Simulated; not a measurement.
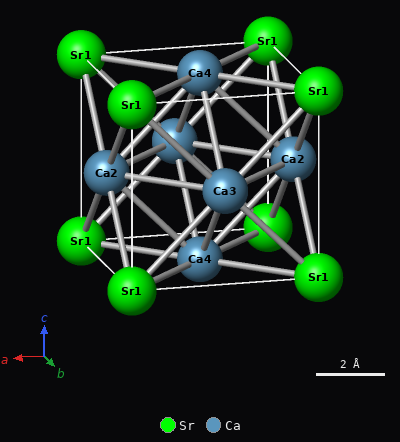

The input geometry (ball-and-stick view of the cell of the calculation, seen at an oblique angle; atoms are numbered from 1 in the order of the input). Near neighbours in the crystal (not all of them lie inside the picture): Sr has 12 Ca at 4.04 Å; Ca has 8 Ca at 4.04 Å and 4 Sr at 4.04 Å.

# Run report: SrCa3, single-point calculation

SrCa3 (Pm-3m, 4 atoms in the cell), computed with DFT r2SCAN, scalar-relativistic, plane waves, PAW, no spin polarisation.

The structure derives from a Materials Project entry. Figures and captions count atoms from 1; the log counts them from 0 in places.

The input:
```yaml
crystal:
  lattice:
    - [5.7167657667, 0.0, 0.0]
    - [0.0, 5.7167657667, 0.0]
    - [0.0, 0.0, 5.7167657667]
  atoms:
    - { symbol: Sr, position: [0.0, 0.0, 0.0] }
    - { symbol: Ca, position: [0.0, 0.5, 0.5] }
    - { symbol: Ca, position: [0.5, 0.0, 0.5] }
    - { symbol: Ca, position: [0.5, 0.5, 0.0] }
basis:
  ecutwfc: 500
  fft_grid_basis: typed
kpoints:
  mp_grid: { grid: [6, 6, 6] }
hamiltonian:
  xc: r2scan
  pseudopotentials: { kind: paw }
scf:
  occupations: { method: gaussian, width: 0.05 }
output:
  forces: true
  stress: true
  eigenvalues: true
  bader: true
  write_density: true
  volumetric_format: npy
```

Machine: 1 thread of Arm Neoverse N1, 98 GiB of memory available, shared host.

Launched with:
```bash
dft run input.yaml --threads 1 --pin off --max-ram 2560MiB --backend cpu --events-out ev --progress --plain --runs-dir out
```

Output:
```
Engine: dft, aarch64-unknown-linux-gnu
Pseudopotentials: kind: paw
Pseudopotential: Sr, paw, valence charge 10, recommended cutoff 500 eV (meta_gga), Sr.paw
Pseudopotential: Ca, paw, valence charge 10, recommended cutoff 500 eV (meta_gga), Ca.paw
Functional definition: r2SCAN
  parameter k0 = 0.174
  parameter k1 = 0.065
  parameter a1 = 4.9479
  exchange = r2scan_x(k0 = k0, k1 = k1, a1 = a1)
  correlation = r2scan_c
Crystal: 4 atoms, lattice volume = 186.832 Å³
Basis set: ecut = 500 eV, 4729 PW (Γ), exchange–correlation on 180×180×180 points (64 copies of the dense FFT grid, shifted against one another)
Bands: 24, of which v1, the nominal top of the filled ones, is band 20 counted from 1 (19 counted from 0)
Symmetry: 48 space group operations
Space group: Pm-3m (ITA 221), of the structure as read, at distance tolerance 5.7e-5 Å
k-points: 20 of 216
Non-local potential: Sr, projectors of the file, l = 0: 3, l = 1: 2, l = 2: 2
Non-local potential: Ca, projectors of the file, l = 0: 3, l = 1: 2, l = 2: 2
PAW form: soft (Blöchl's): semilocal exchange-correlation on the pseudo side does not see the compensation charge
PAW frozen core: Sr, regenerated for the run's functional (the file was generated under x = pbe(κ = 0.804, μ = 0.2195149727645171), c = pbe(β = 0.06672455060314922))
PAW frozen core: Ca, regenerated for the run's functional (the file was generated under x = pbe(κ = 0.804, μ = 0.2195149727645171), c = pbe(β = 0.06672455060314922))
PAW one-centre angular grid: Sr, 302 points (default); XC on 160 Gauss nodes
PAW one-centre angular grid: Ca, 302 points (default); XC on 160 Gauss nodes
Initial density: superposition of atomic densities (neutral atoms: chi_scale 0, normalization atom), corrected by the library's trained network
Initial wavefunctions: pseudopotential atomic-orbital guess
Functional: x = r2scan, c = r2scan; τ floored in thin density (d = 2e-4 eV/Å³)
SCF iter   1: F=—  HF=-9020.008174 eV  |F-HF|=—  |Δ(HF+E_count)|=         —  Δρ=4.23e-3  dr2=4.08e-2  dr2_τ=6.30e-3  ethr=1.77e-3  ⟨swp⟩=10.8  Hψ=6055  notcnv=0
automatic band count: the SCF goes on with 28 bands, as 24 were too few: the levels above may hold too much charge
preconditioner: auto → Kerker (q_TF=auto, 2.110 Å⁻¹)  [metal: Δε(μ)=0.024 eV  Ē_g=2.720 eV  σ=0.050 eV  W_gap=0.26  n_scr=26 (ndim 8)  ℏωp=7.7 eV  f_vac=0.000  D(μ)=5.42/eV (n_scr^D=32)]
SCF iter   2: F=—  HF=-9020.077793 eV  |F-HF|=—  |Δ(HF+E_count)|=   6.96e-2  Δρ=2.40e-3  dr2=1.72e-2  dr2_τ=2.85e-4  ethr=1.02e-4  ⟨swp⟩=2.5  Hψ=1113  notcnv=0  defer=35
SCF iter   3: F=—  HF=-9020.076010 eV  |F-HF|=—  |Δ(HF+E_count)|=   1.78e-3  Δρ=5.86e-4  dr2=1.18e-3  dr2_τ=7.76e-5  ethr=4.30e-5  ⟨swp⟩=3.4  Hψ=1043  notcnv=0  defer=35
SCF iter   4: F=—  HF=-9020.076092 eV  |F-HF|=—  |Δ(HF+E_count)|=   8.16e-5  Δρ=1.45e-4  dr2=7.33e-5  dr2_τ=2.39e-6  ethr=2.94e-6  ⟨swp⟩=3.0  Hψ=927  notcnv=0  defer=35
SCF iter   5: F=—  HF=-9020.076023 eV  |F-HF|=—  |Δ(HF+E_count)|=   6.91e-5  Δρ=2.32e-5  dr2=1.65e-6  dr2_τ=1.29e-7  ethr=1.83e-7  ⟨swp⟩=2.9  Hψ=843  notcnv=0  defer=35
SCF iter   6: F=—  HF=-9020.076022 eV  |F-HF|=—  |Δ(HF+E_count)|=   3.55e-7  Δρ=6.94e-6  dr2=2.08e-7  dr2_τ=7.25e-9  ethr=4.11e-9  ⟨swp⟩=2.3  Hψ=689  notcnv=0  defer=35
SCF iter   7: F=-9020.076022 eV  HF=-9020.076022 eV  |F-HF|=6.09e-10  |Δ(HF+E_count)|=   1.16e-8  Δρ=1.71e-6  dr2=7.71e-9  dr2_τ=4.68e-10  ethr=2.50e-10  ⟨swp⟩=12.3  Hψ=2994  notcnv=0
SCF 1 converged in 7 iterations: F = -9020.076022 eV  dr2 = 7.71e-9
  greatest PAW one-centre occupation: 0.995 electrons in one spin orbital (limit 2), on the Ca atom at site 3 (counted from 0), in its partial waves of l = 0
```

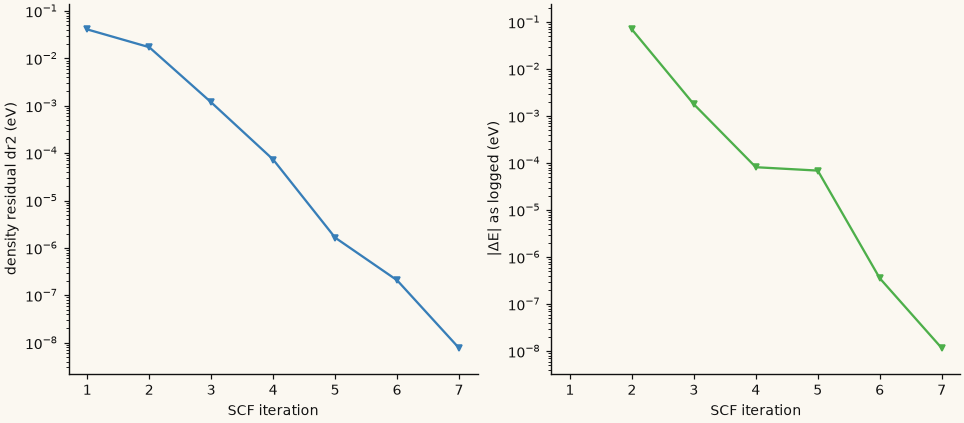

Convergence of the self-consistent field: density residual dr2 and size of the energy change against the SCF iteration. The residual falls at every step.

```
SCF converged after 7 iterations
Free energy (F): -9020.076022 eV
Harris-Foulkes:  -9020.076022 eV  (|F-HF|=6.09e-10)
Internal energy: -9020.068338 eV  (E = F + TS)
E sigma→0 (E₀):  -9020.072180 eV
Entropy (-TS):   -0.007685 eV (-1.921 meV/atom)
Fermi energy:    4.768729 eV
--- Per-component energies (eV) ---
  E_band       = -705.867176
  E_kinetic    = 1066.060828
  E_local      = -3354.951768  (includes V_loc(G=0)·N_el)
  E_nonlocal   = 391.269189
  E_hartree    = 1060.022108
  E_xc         = -565.311560
  E_vxc        = -747.306762  (∫ρ·V_xc dr)
  E_paw        = -5306.637930  (= ΣΔE_a)
  E_vpaw       = -225.030866  (= ΣTr[D̂ρ^β])
  E_aug_tail   = -0.000013  (compensation charges beyond the density's cutoff)
  E_vtau       = 44.048102  (kinetic-family band-sum trace: ∫τ·v_τ [+ j·A + Jᵃ·Aᵃ] dr)
  E_ewald      = -2309.711159
  E_core_change = -0.808032  (= ΣΔE_core)
  E_smearing   = -0.007685  (= −TS)
  E_closure    = 0.000000  (closes the sum)
  Σ components = -9020.076022   (vs F -9020.076022, Δ=0.00e0)
--- Forces (eV/Å), atoms counted from 1 ---
  atom   1  Sr    -0.00000000     0.00000000    -0.00000000
  atom   2  Ca     0.00000000     0.00000000    -0.00000000
  atom   3  Ca     0.00000000    -0.00000000    -0.00000000
  atom   4  Ca     0.00000000     0.00000000     0.00000000
  max |Σ_I F_I| component: 1.69e-28 eV/Å
--- Stress (GPa, compression-positive) ---
       -0.098327      -0.000000       0.000000
        0.000000      -0.098327       0.000000
       -0.000000       0.000000      -0.098327
  P = ⅓ Tr σ = -0.0983 GPa (-0.983 kbar)
--- Band table (eV; the first three rows and the last of 20) ---
  k-point 0: bands = ["-39.2142", "-39.2052", "-39.2052", "-32.8093", "-19.3327", "-19.3327", "-19.3327", "-19.2939", "-19.2939", "-19.2939", "-19.2635", "-19.2635", "-19.2635", "-14.1826", "-14.1826", "-14.1826", "0.6943", "4.2744", "4.2744", "4.5679", "5.5073", "5.5073", "5.5073", "5.7035", "5.7035", "5.7035", "7.4154", "7.4154"]
  k-point 1: bands = ["-39.2137", "-39.2058", "-39.2052", "-32.8093", "-19.3300", "-19.3300", "-19.3284", "-19.2947", "-19.2947", "-19.2942", "-19.2682", "-19.2654", "-19.2654", "-14.1843", "-14.1828", "-14.1828", "0.8550", "3.8725", "4.3981", "4.6104", "5.4812", "5.4812", "5.6022", "5.6962", "5.6962", "6.0069", "7.2343", "7.4752"]
  k-point 2: bands = ["-39.2123", "-39.2071", "-39.2052", "-32.8093", "-19.3237", "-19.3237", "-19.3169", "-19.2972", "-19.2972", "-19.2946", "-19.2804", "-19.2691", "-19.2691", "-14.1875", "-14.1830", "-14.1830", "1.3233", "2.9660", "4.7039", "4.9308", "5.4321", "5.4321", "5.6802", "5.6802", "5.8772", "6.5639", "6.7983", "7.6561"]
  k-point 19: bands = ["-39.2082", "-39.2082", "-39.2082", "-32.8091", "-19.3497", "-19.3299", "-19.3299", "-19.3299", "-19.2708", "-19.2708", "-19.2708", "-19.2629", "-19.2629", "-14.1862", "-14.1862", "-14.1862", "3.7245", "3.7245", "3.7245", "4.1543", "4.3885", "4.6314", "4.6314", "4.6314", "7.1761", "7.1761", "7.1761", "7.2973"]
--- Bader charges: 4 sites ---
  site symbol  charge [e]  shift [e]
     0     Sr      0.8922     0.0000
     1     Ca     -0.2974     0.0000
     2     Ca     -0.2974     0.0000
     3     Ca     -0.2974     0.0000
  estimated error of the sums over rays = 1.2e-4 e
```

Summary:

- outcome: converged
- space group (tolerance 0.01 Å): Pm-3m (221)
- electrons treated: 40
- free energy: −9020.0760 eV
- Fermi energy: 4.769 eV
- gap on the k-point mesh: none (metallic)
- pressure: −0.10 GPa
- largest force (length of the vector): under 0.001 eV/Å
- wall time: 53 s
- peak memory: 0.78 GiB
